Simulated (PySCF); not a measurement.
Single-point calculation, with input and output: AlCl₂F

The run: single-point calculation of AlCl₂F, multiplicity 3. Method and program: RPA (PBE)/def2-SVPD, UKS (PySCF 2.14.0).

The geometry is that of the parent species in another charge or spin state. The geometry comes from this level: PBE0-D4/def2-TZVP.

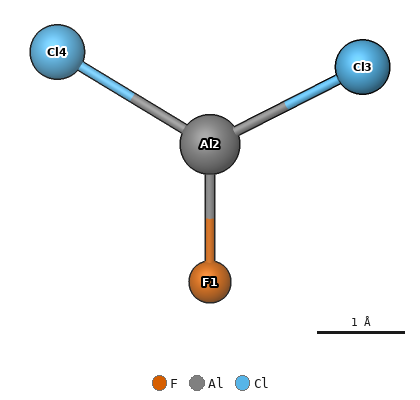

Fig. 1: The structure as given in the input (ball-and-stick view, seen at a tilt; atoms are numbered from 1 in the order of the input). Sticks mark near contacts. Bond lengths as drawn: Al–Cl 2.06 Å and Al–F 1.63 Å.

Input file (run.py):
```python
from pyscf import gto, dft
from pyscf.gw.urpa import URPA

mol = gto.M(
    atom='''
F      0.165200     0.733629     3.179181
Al     0.009071     0.040686     0.176878
Cl     2.311211    -2.765973    -1.253739
Cl    -2.485500     1.991639    -2.102339
''',
    basis='def2-svpd',
    verbose=4,
    unit='bohr',
    max_memory=1860,
    spin=2,
)

calc0 = dft.UKS(mol)
calc0.xc = 'pbe'
calc0.conv_tol = 1e-10
calc0.grids.level = 5
calc0.kernel()
if not calc0.converged:
    calc0 = calc0.newton().run(calc0.mo_coeff, calc0.mo_occ)

rpa = URPA(calc0, frozen=16)
rpa.kernel()
e_exx = calc0.to_hf().energy_tot(calc0.make_rdm1())
energy = e_exx + rpa.e_corr
print(f'total energy: {energy:.8f} hartree')
```

Command:
```bash
OMP_NUM_THREADS=1 python run.py
```

Output:
```
PySCF version 2.14.0

[INPUT] num. atoms = 4
[INPUT] num. electrons = 56
[INPUT] charge = 0
[INPUT] spin (= nelec alpha-beta = 2S) = 2
[INPUT] symmetry False subgroup None
[INPUT] Mole.unit = bohr
[INPUT] Symbol           X                Y                Z      unit          X                Y                Z       unit  Magmom
[INPUT]  1 F      0.087420075244   0.388219748070   1.682350134590 AA    0.165200000000   0.733629000000   3.179181000000 Bohr   0.0
[INPUT]  2 Al     0.004800166480   0.021530104003   0.093599806713 AA    0.009071000000   0.040686000000   0.176878000000 Bohr   0.0
[INPUT]  3 Cl     1.223040190828  -1.463689877620  -0.663450107242 AA    2.311211000000  -2.765973000000  -1.253739000000 Bohr   0.0
[INPUT]  4 Cl    -1.315269957742   1.053929971179  -1.112509888428 AA   -2.485500000000   1.991639000000  -2.102339000000 Bohr   0.0

nuclear repulsion = 244.295361459194
number of shells = 41
number of NR pGTOs = 165
number of NR cGTOs = 101
basis = def2-svpd
ecp = {}

******** <class 'pyscf.dft.uks.UKS'> ********
method = UKS
initial guess = minao
damping factor = 0
level_shift factor = 0
DIIS = <class 'pyscf.scf.diis.CDIIS'>
diis_start_cycle = 1
diis_space = 8
diis_damp = 0
SCF conv_tol = 1e-10
SCF conv_tol_grad = None
SCF max_cycles = 50
direct_scf = True
direct_scf_tol = 1e-13
number electrons alpha = 29  beta = 27
XC library pyscf.dft.libxc version 7.0.0
    S. Lehtola, C. Steigemann, M. J.T. Oliveira, and M. A.L. Marques.,  SoftwareX 7, 1–5 (2018)
XC functionals = pbe
    J. P. Perdew, K. Burke, and M. Ernzerhof.,  Phys. Rev. Lett. 77, 3865 (1996)
    J. P. Perdew, K. Burke, and M. Ernzerhof.,  Phys. Rev. Lett. 78, 1396 (1997)
    J. P. Perdew, K. Burke, and M. Ernzerhof.,  Phys. Rev. Lett. 77, 3865 (1996)
    J. P. Perdew, K. Burke, and M. Ernzerhof.,  Phys. Rev. Lett. 78, 1396 (1997)
radial grids:
    Treutler-Ahlrichs [JCP 102, 346 (1995); DOI:10.1063/1.469408] (M4) radial grids

becke partition: Becke, JCP 88, 2547 (1988); DOI:10.1063/1.454033
pruning grids: <function nwchem_prune>
grids dens level: 5
symmetrized grids: False
atomic radii adjust function: <function treutler_atomic_radii_adjust>
small_rho_cutoff = 0
Set gradient conv threshold to 1e-05
tot grids = 173024
init E= -1262.03195969213
  alpha nocc = 29  HOMO = -0.096934551176993  LUMO = -0.0658146488135971
  beta  nocc = 27  HOMO = -0.356664061862946  LUMO = -0.351155626269582

WARN: HOMO -0.096934551176993 >= LUMO -0.351155626269582

cycle= 1 E= -1261.55463328708  delta_E= 0.477  |g|= 0.437  |ddm|= 2.61
  alpha nocc = 29  HOMO = -0.100218529705871  LUMO = -0.0401139615778963
  beta  nocc = 27  HOMO = -0.173452760195071  LUMO = -0.163718239828447

WARN: HOMO -0.100218529705871 >= LUMO -0.163718239828447

cycle= 2 E= -1259.95713985212  delta_E=  1.6  |g|= 1.92  |ddm|= 1.96
  alpha nocc = 29  HOMO = -0.109936258409849  LUMO = -0.0496698549482621
  beta  nocc = 27  HOMO = -0.327917506212513  LUMO = -0.321198432596991

WARN: HOMO -0.109936258409849 >= LUMO -0.321198432596991

cycle= 3 E= -1261.62543454294  delta_E= -1.67  |g|= 0.11  |ddm|= 1.78
  alpha nocc = 29  HOMO = -0.10760852505397  LUMO = -0.0431276966481242
  beta  nocc = 27  HOMO = -0.350719572991061  LUMO = -0.340089062038061

WARN: HOMO -0.10760852505397 >= LUMO -0.340089062038061

cycle= 4 E= -1261.49503832009  delta_E= 0.13  |g|= 0.464  |ddm|= 0.795
  alpha nocc = 29  HOMO = -0.109317642036013  LUMO = -0.0450462161936387
  beta  nocc = 27  HOMO = -0.347118336299507  LUMO = -0.337817911593745

WARN: HOMO -0.109317642036013 >= LUMO -0.337817911593745

cycle= 5 E= -1261.63407097096  delta_E= -0.139  |g|= 0.022  |ddm|= 0.602
  alpha nocc = 29  HOMO = -0.108542414515972  LUMO = -0.043489834429618
  beta  nocc = 27  HOMO = -0.344337593176526  LUMO = -0.334600454768935

WARN: HOMO -0.108542414515972 >= LUMO -0.334600454768935

cycle= 6 E= -1261.63424191647  delta_E= -0.000171  |g|= 0.00947  |ddm|= 0.0556
  alpha nocc = 29  HOMO = -0.108595885270733  LUMO = -0.0434788089758311
  beta  nocc = 27  HOMO = -0.344089315148308  LUMO = -0.334524139286934

WARN: HOMO -0.108595885270733 >= LUMO -0.334524139286934

cycle= 7 E= -1261.63423807993  delta_E= 3.84e-06  |g|= 0.00841  |ddm|= 0.0258
  alpha nocc = 29  HOMO = -0.108655337676411  LUMO = -0.0435206350774853
  beta  nocc = 27  HOMO = -0.344124961204609  LUMO = -0.334549538180124

WARN: HOMO -0.108655337676411 >= LUMO -0.334549538180124

cycle= 8 E= -1261.63418782316  delta_E= 5.03e-05  |g|= 0.011  |ddm|= 0.0331
  alpha nocc = 29  HOMO = -0.10885172347065  LUMO = -0.0436531265838167
  beta  nocc = 27  HOMO = -0.344305359856906  LUMO = -0.334649659757528

WARN: HOMO -0.10885172347065 >= LUMO -0.334649659757528

cycle= 9 E= -1261.63430145229  delta_E= -0.000114  |g|= 0.00227  |ddm|= 0.0198
  alpha nocc = 29  HOMO = -0.108750036689721  LUMO = -0.0435377300577349
  beta  nocc = 27  HOMO = -0.344249757072368  LUMO = -0.334570913757003

WARN: HOMO -0.108750036689721 >= LUMO -0.334570913757003

cycle= 10 E= -1261.63430348335  delta_E= -2.03e-06  |g|= 0.00131  |ddm|= 0.00337
  alpha nocc = 29  HOMO = -0.10875257861512  LUMO = -0.0435306807775646
  beta  nocc = 27  HOMO = -0.344300447909514  LUMO = -0.334593008570939

WARN: HOMO -0.10875257861512 >= LUMO -0.334593008570939

cycle= 11 E= -1261.63430444637  delta_E= -9.63e-07  |g|= 0.000261  |ddm|= 0.0032
  alpha nocc = 29  HOMO = -0.108742051374127  LUMO = -0.0435200017999664
  beta  nocc = 27  HOMO = -0.344296255417607  LUMO = -0.33458973210693

WARN: HOMO -0.108742051374127 >= LUMO -0.33458973210693

cycle= 12 E= -1261.63430448128  delta_E= -3.49e-08  |g|= 0.000178  |ddm|= 0.0022
  alpha nocc = 29  HOMO = -0.108737420327074  LUMO = -0.0435153226498604
  beta  nocc = 27  HOMO = -0.344288811457618  LUMO = -0.334584059385798

WARN: HOMO -0.108737420327074 >= LUMO -0.334584059385798

cycle= 13 E= -1261.63430451027  delta_E= -2.9e-08  |g|= 3.51e-05  |ddm|= 0.001
  alpha nocc = 29  HOMO = -0.108738475392207  LUMO = -0.043516736370512
  beta  nocc = 27  HOMO = -0.344285940234969  LUMO = -0.334581559543183

WARN: HOMO -0.108738475392207 >= LUMO -0.334581559543183

cycle= 14 E= -1261.63430451111  delta_E= -8.36e-10  |g|= 2.14e-05  |ddm|= 0.000159
  alpha nocc = 29  HOMO = -0.108738968136568  LUMO = -0.0435171742831884
  beta  nocc = 27  HOMO = -0.344287791824769  LUMO = -0.33458299142382

WARN: HOMO -0.108738968136568 >= LUMO -0.33458299142382

cycle= 15 E= -1261.63430451135  delta_E= -2.39e-10  |g|= 7.21e-06  |ddm|= 3.04e-05
  alpha nocc = 29  HOMO = -0.108738961404977  LUMO = -0.0435172197805347
  beta  nocc = 27  HOMO = -0.344287705977273  LUMO = -0.334582799755425

WARN: HOMO -0.108738961404977 >= LUMO -0.334582799755425

cycle= 16 E= -1261.63430451137  delta_E= -2.23e-11  |g|= 2.78e-06  |ddm|= 8.29e-06
  alpha nocc = 29  HOMO = -0.108738828625588  LUMO = -0.043517069994548
  beta  nocc = 27  HOMO = -0.344288387486192  LUMO = -0.334583188016726
```

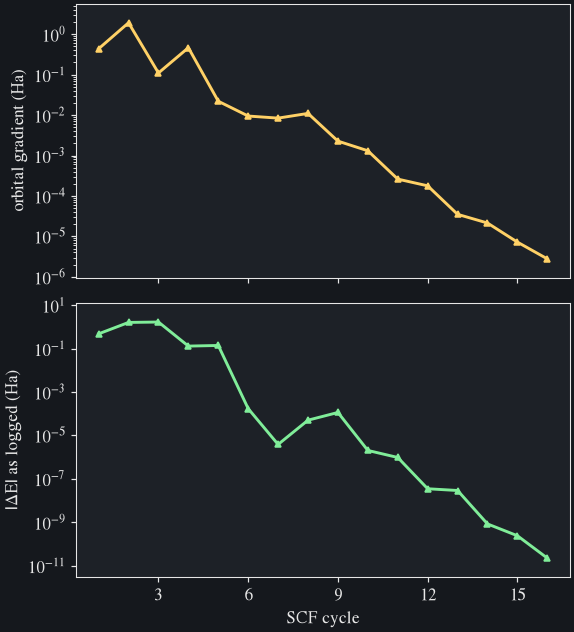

Fig. 2: Convergence of the self-consistent field: orbital gradient and size of the energy change against the SCF cycle. The residual falls unevenly and jumps up by a factor of two or more 2 times on the way down.

```
WARN: HOMO -0.108738828625588 >= LUMO -0.334583188016726

Extra cycle  E= -1261.63430451122  delta_E= 1.5e-10  |g|= 1.69e-05  |ddm|= 3.1e-05
converged SCF energy = -1261.63430451122  <S^2> = 2.002773  2S+1 = 3.0018481

******** <class 'pyscf.gw.urpa.URPA'> ********
nocc = (np.int64(13), np.int64(11)), nmo = (85, 85)
frozen orbitals 16
mem_avail = 1550.94  mem_blk = 0.08  auxlen = 298

******** <class 'pyscf.df.df.DF'> ********
auxbasis = auxmol.basis = {'Cl': 'def2-svpd-ri', 'F': 'def2-svpd-ri', 'Al': 'def2-svpd-ri'}
Lowest orbital energy difference: ( 2.4281e-02,  9.7052e-03)
E(URPA) = -1259.82472130897  E_corr = -0.906812645334383  E_hf = -1258.91790866363
total energy: -1260.72940123 hartree
```

Summary:

- outcome: converged
- total energy: −1260.729401 hartree
- SCF energy: −1261.634305 hartree
- correlation energy: −0.906813 hartree
- basis functions: 101
- ⟨S²⟩: 2.003
- hardware: 1 thread of Arm Neoverse V2, 24 GiB of memory available, shared host
- wall time: 36 s
- peak memory: 0.53 GiB

Further notes kept with the run: logged alpha LUMO and gap are faulty.
